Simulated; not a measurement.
## Electronic structure of CuC2 (interface cell) in real space

Input

```
crystal:
  lattice:
    - [2.4988149563, 0.0, 0.0]
    - [-1.2494074781, 2.1640372315, 0.0]
    - [0.0, 0.0, 17.2489770666]
  atoms:
    - { symbol: C, position: [0.6666666667, 0.3333333333, 0.0289872262] }
    - { symbol: C, position: [0.3333333333, 0.6666666667, 0.0592855311] }
    - { symbol: C, position: [0.3333333333, 0.6666666667, 0.149598311] }
    - { symbol: C, position: [0.6666666667, 0.3333333333, 0.1798966159] }
    - { symbol: C, position: [0.6666666667, 0.3333333333, 0.2702093958] }
    - { symbol: C, position: [0.3333333333, 0.6666666667, 0.3005077007] }
    - { symbol: C, position: [0.3333333333, 0.6666666667, 0.3908204806] }
    - { symbol: C, position: [0.6666666667, 0.3333333333, 0.4211187855] }
    - { symbol: Cu, position: [0.6666666667, 0.3333333333, 0.5446043691] }
    - { symbol: Cu, position: [0.3329451946, 0.6670548054, 0.6649034603] }
    - { symbol: Cu, position: [-0.0007762776, 1.0007762776, 0.7852025514] }
    - { symbol: Cu, position: [-0.3344977497, 1.3344977497, 0.9055016426] }
basis:
  ecutwfc: 420
kpoints:
  mp_grid: { grid: [15, 15, 2] }
hamiltonian:
  xc: pbesol
scf:
  occupations: { method: gaussian, width: 0.1 }
output:
  forces: true
  stress: true
  eigenvalues: true
  populations: true
  write_density: true
  write_potential: true
  elf: true
  volumetric_format: npy
relax:
  adjacent_minimum: "off"
  f_tol: 0.02
  max_steps: 70
  cell: { fix: [a, b, gamma, alpha, beta], stress_tol: 0.15 }
```

Command:

```sh
dft run input.yaml --threads 2 --pin off --max-ram 5120MiB --backend cpu --events-out ev --progress --plain --runs-dir out
```

The fields are those of the run's last geometry, not of the input's.

Computed without spin polarisation.

All numbers below come from DFT PBEsol, scalar-relativistic, plane waves, PAW.

In a PAW calculation such maps are meaningful between the atoms, not at the nuclei.

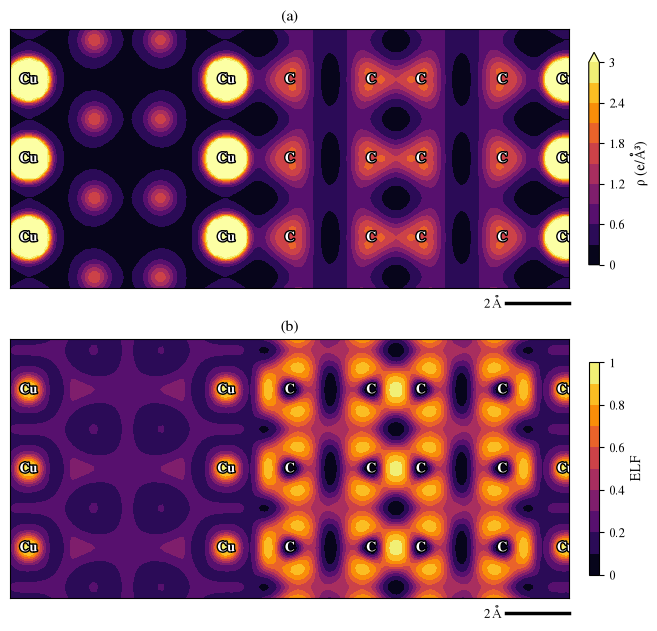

Figure 1. (a) valence electron density; (b) ELF on the (11̄0) plane of the calculation cell.

Interpret the plot.

Answer.
- The plane passes through C and Cu nuclei.
- Atoms just off the plane (C, 0.7 Å away and Cu, 0.7 Å away) can leave unmarked features too.
- Cu–C (2.01 Å): ρ is about 0.72 e/Å³ halfway; the ELF peaks at about 0.85 in the valence shell of C, 0.7 Å from its nucleus, and is about 0.45 at the midpoint.
- C–C (1.57 Å): ρ is about 1.5 e/Å³ halfway; the ELF peaks at about 0.95 between the atoms.
- Between the atoms the lowest density in this plane is 0.14 e/Å³.
- The features right at Cu lie inside the PAW spheres, where the map follows smoothed inner orbitals and isn't to be read closely.

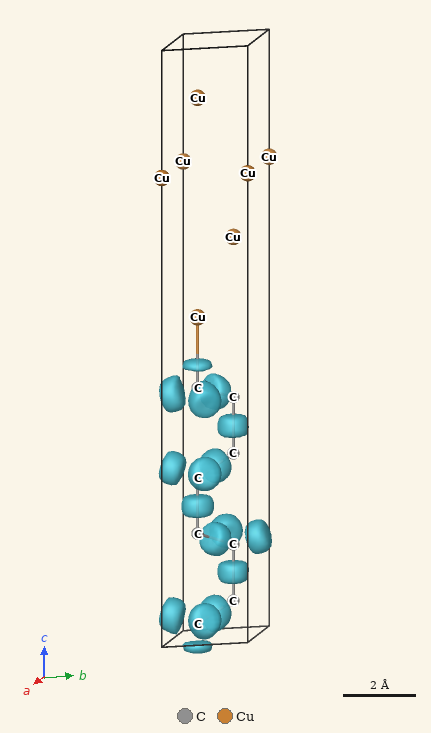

Figure 2. Isosurface of the electron localisation function at 0.75 (cyan), seen slightly off an axis. Core shells and regions of very low density are left out. Sticks mark near contacts.

Identify the bonds, lone pairs and shells in this picture.

Answer. The ELF exceeds this value in 15 regions between bonded C–C atoms and two lobes of the valence shell of C pointing towards Cu (polar bonds), counted in one cell of 12 atoms. Regions shared between cells count once.


C–C (1.51 Å): the ELF peaks at about 0.95 between the atoms.

Metal or insulator at this level of theory?

Answer. It is gapless in this calculation (a metal or semimetal).

Cost: a run of the PBEsol cell relaxation behind this (12 atoms in its input) took 2.5 min of wall time on 2 threads of Intel Xeon 6975P-C (Granite Rapids), with a peak memory of 0.88 GiB. The host was shared, and the program was a development build.
